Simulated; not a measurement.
# ZrSiH₃+ (triplet): from a generated start to a stationary point

Where does this start of ZrSiH₃+ (triplet) end when it is relaxed?

Computed with an electronic-structure code, Gaussian basis. Level: UKS PBE0/def2-TZVP.

### Step 1. The system as given

5 atoms, charge 1, spin multiplicity 3.

Atoms are counted from 1 here; the program's logs count them from 0.

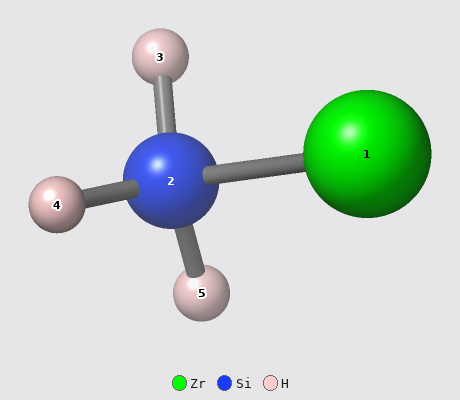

As it starts; zirconium green, silicon blue, hydrogen pink; atoms are numbered from 1 in the order of the file.

Geometry (Å):

```xyz
5
H3SiZr
Zr   -0.67989    0.00402    0.00352
Si    1.95270   -0.01155   -0.01012
H     2.36591   -1.47261   -0.00709
H     2.38538    0.71972    1.24824
H     2.37224    0.71075   -1.27807
```

The start was built by rule and, where that kept it together, relaxed with GFN2-xTB. Sticks and bond lists go by distance. No spin-orbit coupling is included. Elements past krypton take def2 core potentials. 

### Step 2. The run

in.yaml reads:

```yaml
crystal:
  periodic: [false, false, false]
  atoms:
    - {symbol: Zr, position_ang: [-0.679893, 0.004022, 0.003523]}
    - {symbol: Si, position_ang: [1.952696, -0.011550, -0.010119]}
    - {symbol: H, position_ang: [2.365909, -1.472606, -0.007085]}
    - {symbol: H, position_ang: [2.385382, 0.719717, 1.248241]}
    - {symbol: H, position_ang: [2.372238, 0.710754, -1.278070]}
basis:
  gaussian: {orbitals: def2-TZVP}
total_charge: 1
magnetization: {spin_polarized: true, initial_magnetization: 2}
hamiltonian: {xc: pbe0}
relax: {f_tol: 0.004, max_steps: 80}
```

Launch:

```console
dft run in.yaml --threads 1 --pin off --events-out ev --progress --plain --max-ram 2176MiB
```

Log (excerpt; [...] marks lines left out):

```text
Functional definition: PBE0
  name "PBE0"
  cite "Adamo & Barone, J. Chem. Phys. 110, 6158 (1999) doi:10.1063/1.478522"
  cite "Perdew, Burke & Ernzerhof, Phys. Rev. Lett. 77, 3865 (1996) doi:10.1103/PhysRevLett.77.3865"
  parent pbe
[...]
799 factors; their error is unknown
[...]
mean field -9192.94687469 eV, -337.8345664416 hartree, gradient 5.8e-6 eV, S^2 2.009659; 11 other end points of the search recorded, 0 dependent functions left out
[...]
reference -9192.94690876 eV, -337.8345676939 hartree; 15, 13 occupied and 80, 82 virtual orbitals, 799 factors
WARN: the results are in doubt because the forces break the atoms' symmetry
relax step   1: F+E_penalty+E_count = -9192.94687469 eV  Δ(F+E_penalty+E_count) = +0.000e0 eV  max|allowed force component| = 8.541e-1 eV/Å  Δτ_max = 0.0000 Å  (992 SCF iters, accepted)
[...]
relax step   3: F+E_penalty+E_count = -9192.99723009 eV  Δ(F+E_penalty+E_count) = -2.292e-3 eV  max|allowed force component| = 1.002e-2 eV/Å  Δτ_max = 0.0113 Å  (226 SCF iters, accepted)
[...]
relax step   4: F+E_penalty+E_count = -9192.99724620 eV  Δ(F+E_penalty+E_count) = -1.611e-5 eV  max|allowed force component| = 6.097e-4 eV/Å  Δτ_max = 0.0017 Å  (209 SCF iters, accepted)
799 factors; their error is unknown
[...]
mean field -9192.99724620 eV, -337.8364175605 hartree, gradient 3.7e-10 eV, S^2 2.011871; 7 other end points of the search recorded, 0 dependent functions left out
[...]
reference -9192.99728014 eV, -337.8364188079 hartree; 15, 13 occupied and 80, 82 virtual orbitals, 799 factors
Total energy: -9192.99728014 eV, -337.8364188079 hartree
Atom 0 at    -0.753026     0.001880    -0.000520 Å, force     0.000610    -0.000019    -0.000030 eV/Å
Atom 1 at     1.965159    -0.009496    -0.006527 Å, force    -0.000428     0.000034     0.000055 eV/Å
Atom 2 at     2.383169    -1.436771    -0.008003 Å, force    -0.000078     0.000043    -0.000017 eV/Å
Atom 3 at     2.411690     0.702537     1.218859 Å, force    -0.000026    -0.000022    -0.000038 eV/Å
Atom 4 at     2.389340     0.692186    -1.247318 Å, force    -0.000078    -0.000035     0.000029 eV/Å
Dipole moment:    -0.865876     0.011168     0.014885 e Å
```

Wall time 2.7 min (1 thread of AMD EPYC 9R45, shared host); peak memory 0.28 GiB.

The steps of the relaxation:

| step | energy from step 1 (eV) | largest force component (eV/Å) |
| --- | --- | --- |
| 1 | 0.0000 | 0.8541 |
| 2 | -0.0481 | 0.1646 |
| 3 | -0.0504 | 0.0100 |
| 4 | -0.0504 | 0.0006 |

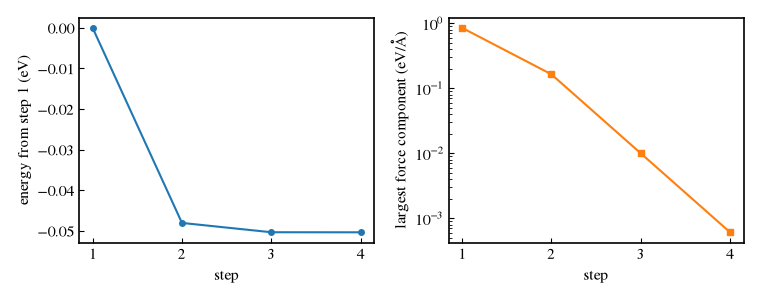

Energy and force, step by step.

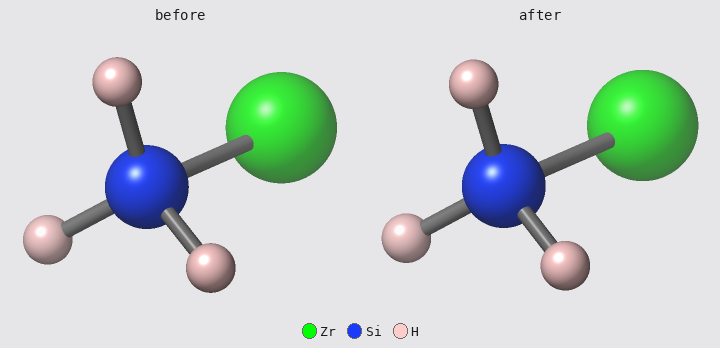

Before and after, at one scale.

Bonds that changed most:

| bond | before (Å) | after (Å) | change (Å) |
| --- | --- | --- | --- |
| Zr1–Si2 | 2.633 | 2.718 | +0.086 |
| Si2–H4 | 1.518 | 1.486 | -0.032 |
| Si2–H3 | 1.518 | 1.487 | -0.031 |
| Si2–H5 | 1.518 | 1.487 | -0.031 |

Mulliken charges at the end point, from the report:

| atom | value (e) |
| --- | --- |
| Zr1 | 0.96 |
| Si2 | -0.14 |
| H3 | 0.06 |
| H4 | 0.06 |
| H5 | 0.06 |

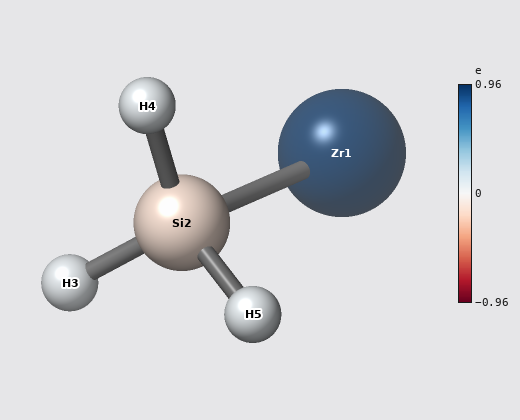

Mulliken charges at the end point, from the report, as colours on the atoms.

At the end: Bond lengths: Zr1–Si2 2.718 Å, Si2–H3 1.487 Å, Si2–H4 1.486 Å, Si2–H5 1.487 Å. Angles: Zr1–Si2–H3 106.6°, Zr1–Si2–H4 107.3°, Zr1–Si2–H5 106.6°, H3–Si2–H4 112.1°, H3–Si2–H5 111.8°, H4–Si2–H5 112.1°.

### Step 3. Results

```
                  quantity          value
                     steps              4
             energy gained       0.050 eV
shift from the start (rms)        0.046 Å
              total energy  -9192.9973 eV
                      ⟨S²⟩          2.012
```

The bonds of the start are those of the end. Zr1–Si2 went from 2.633 to 2.718 Å. No vibrations were run, so this is a stationary point, not a proven minimum, and this spin need not be the ground state's.
